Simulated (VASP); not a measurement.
# Electron bands of BaTiO₃, by element

BaTiO₃ (space group Pm3̄m, No. 221); a = 4.009 Å. Computed with r²SCAN in VASP (5 × 5 × 5 k-points). The size of the dots shows how much of each state lies on each element, as shares of the weight projected on atoms.

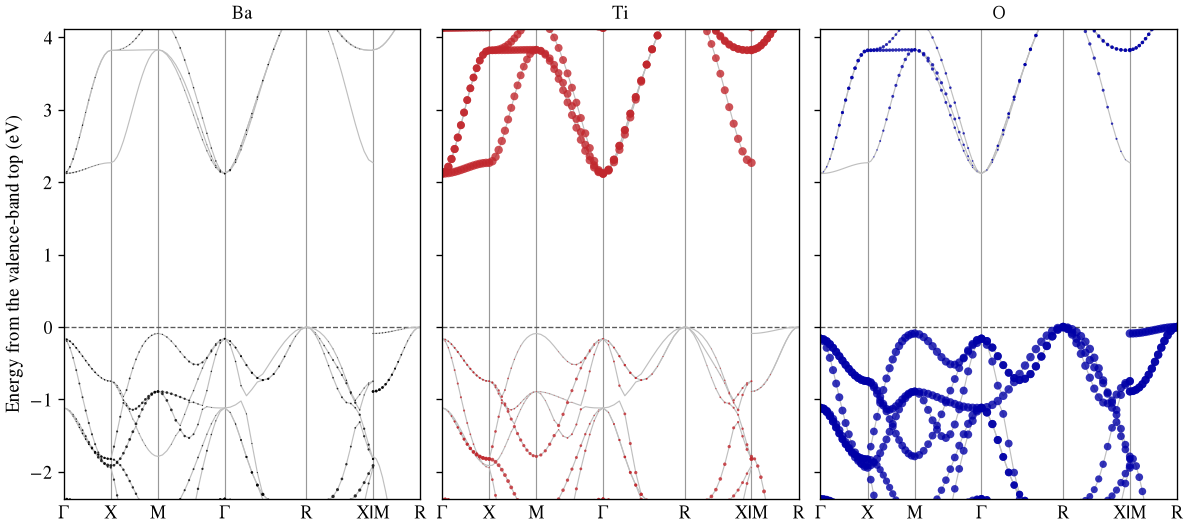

At the valence-band top, at R, nearly all of the weight lies on O. At the conduction-band bottom, at Γ, 97 % of the weight lies on Ti and 3 % on Ba. Along this path the valence-band top lies at R and the conduction-band bottom at Γ. The gap between them is 2.12 eV and indirect; the smallest vertical gap is 2.28 eV, at Γ. Spin–orbit coupling isn't included.

Measured cost: 63 s on 4 MPI ranks of Intel Xeon 6975P-C (Granite Rapids), shared host (VASP, SCF and bands, r2SCAN, BaTiO3, 5 atoms, k-mesh 5×5×5, cutoff 520 eV).
